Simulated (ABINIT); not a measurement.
## CsPbCl3 (Pm-3m): a self-consistent loop beyond G0W0, cycle by cycle

Wanted: G0W0 and self-consistent gaps of CsPbCl3 (Pm-3m), with the cost of the cycles.

Method: PBE and many-body steps on it, plane waves, in ABINIT 10.8.3.

### 1. The starting structure

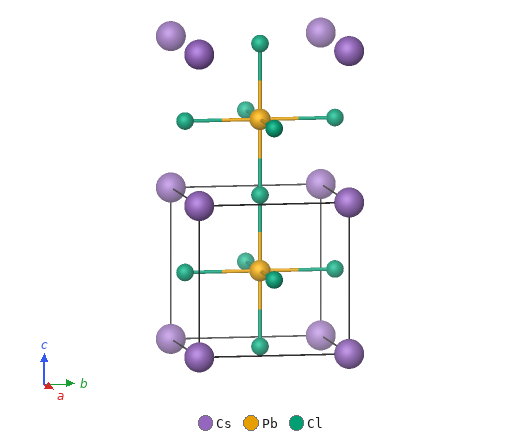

The starting structure, seen slightly off an axis (caesium purple, lead orange, chlorine teal). 1×1×2 cells are drawn. Some periodic images of atoms are drawn too.

The cell and positions come from the Crystallography Open Database and are kept as given unless a step says otherwise. Spin-orbit coupling is left out unless a step names it.

### 2. Empty states on the mesh, 2×2×2 mesh, 172 bands

This step: ABINIT 10.8.3; DFT, PBE, plane waves, norm-conserving pseudopotentials.

The sums over transitions need many empty states on a uniform mesh; this step solves for them.

File run.abi:

```
acell 3*1.0 Angstrom
rprim 
  5.605000000000 0.000000000000 0.000000000000
  0.000000000000 5.605000000000 0.000000000000
  0.000000000000 0.000000000000 5.605000000000
ntypat 3
znucl 55 82 17
natom 5
typat 1 2 3 3 3
xred 
  0.000000000000 0.000000000000 0.000000000000
  0.500000000000 0.500000000000 0.500000000000
  0.500000000000 0.500000000000 0.000000000000
  0.000000000000 0.500000000000 0.500000000000
  0.500000000000 0.000000000000 0.500000000000
pp_dirpath "pseudos"
pseudos "Cs.upf, Pb.upf, Cl.upf"
ecut 32
ngkpt 2 2 2
nshiftk 1
shiftk 0 0 0
kptopt 1
chksymbreak 0
iscf -2
irdden 1
istwfk *1
nband 172
nbdbuf 14
tolwfr 1e-09
nstep 60
prtvol 0
indata_prefix "in"
outdata_prefix "out"
tmpdata_prefix "tmp"
```

Launch:

```
> OMP_NUM_THREADS=2 mpirun -n 4 abinit run.abi > log
```

Numbers of over 12 decimals in the logs are rounded to 6 here.

Log:

```text
.Version 10.8.3 of ABINIT. v10.8.2 released Aug 2026.

 Symmetries : space group Pm -3 m (#221); Bravais cP (primitive cubic)
[... echo of the input left out ...]
== DATASET  1 ==================================================================
-   mpi_nproc: 4, omp_nthreads: 2 (-1 if OMP is not activated)

--- !DatasetInfo
iteration_state: {dtset: 1, }
dimensions: {natom: 5, nkpt: 4, mband: 172, nsppol: 1, nspinor: 1, nspden: 1, mpw: 10280, }
cutoff_energies: {ecut:  32.0, pawecutdg:  -1.0, }
[...]
1.61115    1.63746    1.63746    1.63746    1.64265    1.64265    1.64265    1.65506
   1.65506    1.65506    1.66051    1.70030    1.70030    1.70032    1.70351    1.70351
   1.70352    1.70386    1.70386    1.73818
 prteigrs : prtvol=0 or 1, do not print more k-points.

== END DATASET(S) ==============================================================
================================================================================

 -outvars: echo values of variables after computation  --------
            nband         172
             nkpt           4
          spgroup         221
 [... the other variables as echoed above ...]

 Calculation completed.
```

The job ended after 2 min (4 MPI ranks of Arm Neoverse N1, shared host; peak memory 0.5 GiB).

Numbers from this step:

```yaml
gap: 1.932 eV
k_of_the_valence_top: 0.5, 0.5, 0.5
k_of_the_conduction_bottom: 0.5, 0.5, 0.5
least_direct_gap: 1.932 eV
k_points_computed: 4
lowest_point_of_the_top_converged_band_above_the_valence_top: 40.72 eV
```

On this mesh the gap is 1.932 eV.

The density comes from a self-consistent run that is not shown.

### 3. Screening, 2×2×2 mesh, 158 bands, screening to 108.8 eV

The RPA dielectric matrix is built and inverted for each q.

This step: RPA screening on PBE, plane waves, norm-conserving pseudopotentials.

Edit run.abi of step 2 so:

```diff
@@ -23,10 +23,11 @@
 chksymbreak 0
-iscf -2
-irdden 1
 istwfk *1
-nband 172
-nbdbuf 14
-tolwfr 1e-09
-nstep 60
-prtvol 0
+occopt 1
+irdwfk 1
+optdriver 3
+nband 158
+ecuteps 4
+inclvkb 2
+awtr 1
+symchi 1
 indata_prefix "in"
```

Launch:

```
> OMP_NUM_THREADS=1 mpirun -n 8 abinit run.abi > log
```

Log:

```text
.Version 10.8.3 of ABINIT. v10.8.2 released Aug 2026.

 Symmetries : space group Pm -3 m (#221); Bravais cP (primitive cubic)
[... echo of the input left out ...]
== DATASET  1 ==================================================================
-   mpi_nproc: 8, omp_nthreads: 1 (-1 if OMP is not activated)

--- !DatasetInfo
iteration_state: {dtset: 1, }
dimensions: {natom: 5, nkpt: 4, mband: 158, nsppol: 1, nspinor: 1, nspden: 1, mpw: 10280, }
cutoff_energies: {ecut:  32.0, pawecutdg:  -1.0, }
electrons: {nelect:   5.20000000E+01, charge:   0.00000000E+00, occopt:   1.00000000E+00, tsmear:   1.00000000E-02, }

 SCREENING: Calculation of the susceptibility and dielectric matrices

 Based on a program developped by R.W. Godby, V. Olevano, G. Onida, and L. Reining.
 Incorporated in ABINIT by V. Olevano, G.-M. Rignanese, and M. Torrent.
.Using double precision arithmetic ; gwpc =  8

[... cell and pseudopotentials left out ...]
--------------------------------------------------------------------------------

 ==== K-mesh for the wavefunctions ====
 Number of points in the irreducible wedge :     4
[... list of points left out ...]
 Together with 48 symmetry operations and time-reversal symmetry
 yields     8 points in the full Brillouin Zone.

 ==== Q-mesh for the screening function ====
 Number of points in the irreducible wedge :     4
[... list of points left out ...]
 Together with 48 symmetry operations and time-reversal symmetry
 yields     8 points in the full Brillouin Zone.

 setmesh: FFT mesh size selected  =    40x   40x   40
          total number of points  =        64000

 vcoul_init : cutoff-mode = AUXILIARY_FUNCTION
 q-points for optical limit:   1
     1)      0.000010    0.000020    0.000030

- screening: taking advantage of time-reversal symmetry
- Maximum band index for partially occupied states nbvw = 26
- Remaining bands to be divided among processors   nbcw = 132
- Number of bands treated by each node ~16

 Number of electrons calculated from density =   52.0000; Expected =   52.0000
 average of density, n =  0.043760
 r_s =    1.7604
 omega_plasma =   20.1788 [eV]

 calculating chi0 at frequencies [eV] :
  1    0.000000E+00    0.000000E+00
  2    0.000000E+00    2.017881E+01

--------------------------------------------------------------------------------
  q-point number  1        q = ( 0.000000, 0.000000, 0.000000) [r.l.u.]
--------------------------------------------------------------------------------
[... chi0 elements left out ...]
 For q-point:  0.000010 0.000020 0.000030
  dielectric constant =   7.2157
  dielectric constant without local fields =   8.2130

  Average fulfillment of the sum rule on Im[epsilon] for q-point    1 :     60.92  [%]
[... wings left out ...]
  q-point number  2        q = ( 0.500000, 0.000000, 0.000000) [r.l.u.]
--------------------------------------------------------------------------------
[... chi0 elements left out ...]
  Average fulfillment of the sum rule on Im[epsilon] for q-point    2 :     67.84  [%]

 [... 2 further q-points ...]
```

Elapsed: 66 s, on 8 MPI ranks; peak memory 3.1 GiB; 8.8 min of CPU time.

Numbers from this step:

* ε∞ with local fields, on this mesh, along the program's q direction: 7.216
* the same without local fields: 8.213
* plasma frequency: 20.18 eV
* plane waves in the screening matrix: 461

Local fields lower ε∞ by 12 %. On a Γ-centred mesh this coarse the value itself is usually too large, while a short band sum pulls it down.

### 4. G0W0

The self-energy is evaluated for the states that the input lists, and the levels follow from it, in one-shot runs by the linearised quasiparticle equation.

This step: G0W0 on PBE, plane waves, norm-conserving pseudopotentials.

Edit run.abi of step 3 so:

```diff
@@ -26,8 +26,17 @@
 irdwfk 1
-optdriver 3
+optdriver 4
 nband 158
+gwcalctyp 0
+ecutsigx 32
+symsigma 1
+nkptgw 2
+kptgw 
+  0.5000000000 0.5000000000 0.5000000000
+  0.0000000000 0.0000000000 0.0000000000
+bdgw 
+  23 29
+  24 29
 ecuteps 4
-inclvkb 2
-awtr 1
-symchi 1
+irdscr 1
+ppmodel 1
 indata_prefix "in"
```

Log:

```text
.Version 10.8.3 of ABINIT. v10.8.2 released Aug 2026.

 Symmetries : space group Pm -3 m (#221); Bravais cP (primitive cubic)
[... echo of the input left out ...]
== DATASET  1 ==================================================================
-   mpi_nproc: 8, omp_nthreads: 1 (-1 if OMP is not activated)

--- !DatasetInfo
iteration_state: {dtset: 1, }
dimensions: {natom: 5, nkpt: 4, mband: 158, nsppol: 1, nspinor: 1, nspden: 1, mpw: 10280, }
cutoff_energies: {ecut:  32.0, pawecutdg:  -1.0, }
electrons: {nelect:   5.20000000E+01, charge:   0.00000000E+00, occopt:   1.00000000E+00, tsmear:   1.00000000E-02, }

 SIGMA: Calculation of the GW corrections

 Based on a program developped by R.W. Godby, V. Olevano, G. Onida, and L. Reining.
 Incorporated in ABINIT by V. Olevano, G.-M. Rignanese, and M. Torrent.
.Using double precision arithmetic ; gwpc =  8

[... cell and pseudopotentials left out ...]
--------------------------------------------------------------------------------

 ==== K-mesh for the wavefunctions ====
 Number of points in the irreducible wedge :     4
[... list of points left out ...]
 Together with 48 symmetry operations and time-reversal symmetry
 yields     8 points in the full Brillouin Zone.

 ==== Q-mesh for screening function ====
 Number of points in the irreducible wedge :     4
[... list of points left out ...]
 Together with 48 symmetry operations and time-reversal symmetry
 yields     8 points in the full Brillouin Zone.

 vcoul_init : cutoff-mode = AUXILIARY_FUNCTION
 q-points for optical limit:   1
     1)      0.000010    0.000020    0.000030
 setmesh: FFT mesh size selected  =    54x   54x   54
          total number of points  =       157464

 Number of electrons calculated from density =   52.0000; Expected =   52.0000
 average of density, n =  0.043760
 r_s =    1.7604
 omega_plasma =   20.1788 [eV]

 === KS Band Gaps ===
  >>>> For spin  1
   Minimum direct gap =   1.9318 [eV], located at k-point      :   0.5000  0.5000  0.5000
   Fundamental gap    =   1.9318 [eV], Top of valence bands at :   0.5000  0.5000  0.5000
                                       Bottom of conduction at :   0.5000  0.5000  0.5000
 SIGMA fundamental parameters:
 PLASMON POLE MODEL  1
 number of plane-waves for SigmaX                10251
 number of plane-waves for SigmaC and W            461
 number of plane-waves for wavefunctions         10251
 number of bands                                   158
 number of independent spin polarizations            1
 number of spinorial components                      1
 number of k-points in IBZ                           4
 number of q-points in IBZ                           4
 number of symmetry operations                      48
 number of k-points in BZ                            8
 number of q-points in BZ                            8
 number of frequencies for dSigma/dE                 9
 frequency step for dSigma/dE [eV]                0.25
 number of omega for Sigma on real axis              0
 max omega for Sigma on real axis  [eV]           0.00
 zcut for avoiding poles [eV]                     0.10

 EPSILON^-1 parameters (SCR file):
 dimension of the eps^-1 matrix on file            461
 dimension of the eps^-1 matrix used               461
 number of plane-waves for wavefunctions         10251
 number of bands                                   158
 number of q-points in IBZ                           4
 number of frequencies                               2
 number of real frequencies                          1
 number of imag frequencies                          1

 matrix elements of self-energy operator (all in [eV])

 Perturbative Calculation

--- !SelfEnergy_ee
iteration_state: {dtset: 1, }
kpoint     : [   0.500,    0.500,    0.500, ]
spin       : 1
KS_gap     :    1.932
QP_gap     :    3.169
Delta_QP_KS:    1.237
data: !SigmaeeData |
     Band     E0 <VxcDFT>   SigX SigC(E0)      Z dSigC/dE  Sig(E)    E-E0       E
       23   0.573 -14.257 -18.504   3.103   0.774  -0.291 -15.142  -0.886  -0.313
       24   0.573 -14.257 -18.504   3.103   0.774  -0.291 -15.142  -0.886  -0.313
       25   0.573 -14.257 -18.504   3.103   0.774  -0.291 -15.142  -0.886  -0.313
       26   2.787 -15.725 -17.975   1.834   0.795  -0.257 -16.056  -0.331   2.456
       27   4.719 -10.379  -6.296  -2.982   0.823  -0.215  -9.473   0.906   5.625
       28   4.719 -10.379  -6.296  -2.982   0.823  -0.215  -9.473   0.906   5.625
[...]
--- !SelfEnergy_ee
iteration_state: {dtset: 1, }
kpoint     : [   0.000,    0.000,    0.000, ]
spin       : 1
KS_gap     :    5.879
QP_gap     :    7.114
Delta_QP_KS:    1.235
data: !SigmaeeData |
     Band     E0 <VxcDFT>   SigX SigC(E0)      Z dSigC/dE  Sig(E)    E-E0       E
[...]
27   6.131  -6.348  -2.686  -3.248   0.844  -0.185  -5.998   0.349   6.480
       28   7.070  -6.633  -2.878  -3.128   0.844  -0.185  -6.104   0.529   7.600
       29   7.070  -6.633  -2.878  -3.128   0.844  -0.185  -6.104   0.529   7.600

== END DATASET(S) ==============================================================
================================================================================

 -outvars: echo values of variables after computation  --------
           etotal      0.0000000000E+00
            nband         158
             nkpt           4
          spgroup         221
 [... the other variables as echoed above ...]

 Calculation completed.
```

Wall time 27 s (8 MPI ranks); peak memory 2.4 GiB; 3.6 min of CPU time.

This step gave:

```
G0W0 gap on the points computed              : 3.169 eV
starting gap on the mesh                     : 1.932 eV
k of the valence top                         : 0.5, 0.5, 0.5
k of the conduction bottom                   : 0.5, 0.5, 0.5
Z at the valence top                         : 0.795
Z at the conduction bottom                   : 0.823
least direct G0W0 gap on the computed points : 3.169 eV
```

The gap on the mesh goes from 1.93 eV to 3.17 eV, a correction of +1.24 eV.

### 5. QSGW, cycle 1

This step: QSGW on PBE, plane waves, norm-conserving pseudopotentials.

Edit run.abi of step 4 so:

```diff
@@ -28,12 +28,16 @@
 nband 158
-gwcalctyp 0
+gwcalctyp 28
 ecutsigx 32
-symsigma 1
-nkptgw 2
+symsigma 0
+nkptgw 4
 kptgw 
+  0.0000000000 0.0000000000 0.0000000000
+  0.5000000000 0.0000000000 0.0000000000
+  0.5000000000 0.5000000000 0.0000000000
   0.5000000000 0.5000000000 0.5000000000
-  0.0000000000 0.0000000000 0.0000000000
 bdgw 
-  23 29
-  24 29
+  14 63
+  14 63
+  14 63
+  14 63
 ecuteps 4
@@ -41,2 +45,3 @@
 ppmodel 1
+rhoqpmix 0.3
 indata_prefix "in"
```

Log:

```text
.Version 10.8.3 of ABINIT. v10.8.2 released Aug 2026.

 Symmetries : space group Pm -3 m (#221); Bravais cP (primitive cubic)
[... echo of the input left out ...]
== DATASET  1 ==================================================================
-   mpi_nproc: 8, omp_nthreads: 1 (-1 if OMP is not activated)

--- !DatasetInfo
iteration_state: {dtset: 1, }
dimensions: {natom: 5, nkpt: 4, mband: 158, nsppol: 1, nspinor: 1, nspden: 1, mpw: 10280, }
cutoff_energies: {ecut:  32.0, pawecutdg:  -1.0, }
electrons: {nelect:   5.20000000E+01, charge:   0.00000000E+00, occopt:   1.00000000E+00, tsmear:   1.00000000E-02, }

 SIGMA: Calculation of the GW corrections

 Based on a program developped by R.W. Godby, V. Olevano, G. Onida, and L. Reining.
 Incorporated in ABINIT by V. Olevano, G.-M. Rignanese, and M. Torrent.
.Using double precision arithmetic ; gwpc =  8

[... cell and pseudopotentials left out ...]
--------------------------------------------------------------------------------

 ==== K-mesh for the wavefunctions ====
 Number of points in the irreducible wedge :     4
[... list of points left out ...]
 Together with 48 symmetry operations and time-reversal symmetry
 yields     8 points in the full Brillouin Zone.

 ==== Q-mesh for screening function ====
 Number of points in the irreducible wedge :     4
[... list of points left out ...]
 Together with 48 symmetry operations and time-reversal symmetry
 yields     8 points in the full Brillouin Zone.

 vcoul_init : cutoff-mode = AUXILIARY_FUNCTION
 q-points for optical limit:   1
     1)      0.000010    0.000020    0.000030
 setmesh: FFT mesh size selected  =    54x   54x   54
          total number of points  =       157464

 Number of electrons calculated from density =   52.0000; Expected =   52.0000
[...]
--- !SelfEnergy_ee
iteration_state: {dtset: 1, }
kpoint     : [   0.500,    0.500,    0.000, ]
spin       : 1
KS_gap     :    3.337
QP_gap     :    5.134
Delta_QP_KS:    1.797
data: !SigmaeeData |
     Band     E_DFT   <VxcDFT>   E(N-1)  <Hhartree>   SigX  SigC[E(N-1)]    Z     dSigC/dE  Sig[E(N)]  DeltaE  E(N)_pert E(N)_diago
[...]
--- !SelfEnergy_ee
iteration_state: {dtset: 1, }
kpoint     : [   0.500,    0.500,    0.500, ]
spin       : 1
KS_gap     :    1.932
QP_gap     :    3.449
Delta_QP_KS:    1.517
data: !SigmaeeData |
     Band     E_DFT   <VxcDFT>   E(N-1)  <Hhartree>   SigX  SigC[E(N-1)]    Z     dSigC/dE  Sig[E(N)]  DeltaE  E(N)_pert E(N)_diago
[...]
62    17.570   -10.354    17.570    27.924    -3.238    -4.892     1.000     0.000    -8.130     2.224    19.794    20.104
       63    17.657    -9.366    17.657    27.023    -3.379    -4.176     1.000     0.000    -7.555     1.811    19.468    20.111

 New Fermi energy :        1.499841E-01 Ha ,    4.081275E+00 eV

 === QP Band Gaps ===
  >>>> For spin  1
   Minimum direct gap =   3.4069 [eV], located at k-point      :   0.5000  0.5000  0.5000
   Fundamental gap    =   3.4069 [eV], Top of valence bands at :   0.5000  0.5000  0.5000
                                       Bottom of conduction at :   0.5000  0.5000  0.5000

 writing QP data on file : out_QPS

 Convergence of QP corrections
 >>>>> For spin  1 <<<<<
.  kptgw no:  1; Maximum DeltaE = (   2.232  -0.000) for band index: 49
.  kptgw no:  2; Maximum DeltaE = (   0.975  -0.001) for band index: 39
.  kptgw no:  3; Maximum DeltaE = (   2.512  -0.000) for band index: 47
.  kptgw no:  4; Maximum DeltaE = (   0.645   0.000) for band index: 38

== END DATASET(S) ==============================================================
================================================================================

 -outvars: echo values of variables after computation  --------
           etotal      0.0000000000E+00
            nband         158
             nkpt           4
          spgroup         221
 [... the other variables as echoed above ...]

 Calculation completed.
```

The job ended after 6.9 min (8 MPI ranks; peak memory 7 GiB).

This step gave:

| Quantity | Value |
| --- | --- |
| quasiparticle gap on the mesh | 3.407 eV |
| gap of the density functional on the mesh | 1.932 eV |
| k of the valence top | 0.5, 0.5, 0.5 |
| k of the conduction bottom | 0.5, 0.5, 0.5 |
| Z at the valence top | 1 |
| Z at the conduction bottom | 1 |
| least direct quasiparticle gap on the computed points | 3.407 eV |

Against G0W0 in ABINIT (2×2×2 mesh, 158 bands, screening to 108.8 eV, Godby-Needs plasmon pole), the gap moves by +0.238 eV.

(Continued in part 2 of 3.)

[Paths, hosts, dates, memory and timing lines, banners, echoed tables and standing remarks are left out of the program output.]

[Logs are printed without paths, hosts, clocks, repeated set-up lines and the standing remarks that a program may print on its own settings, such as how far it seeks lower states.]

[Runs of the session that timed out or met a known fault of the program may be left out.]

[Hosts, paths, dates, database ids (printed as entryN), source tags and the programs' standing remarks are cut or masked in the printed files.]

[G0W0 gaps are taken among the corrected bands and points alone; a level outside them can change the order at an edge.]

[Where the unnamed code stands beside ABINIT at settings called matched, ABINIT's density can come from a denser mesh and the files from another edition; pairs whose starting gaps differed by over 0.03 eV were left out, so agreement reads better than it is.]
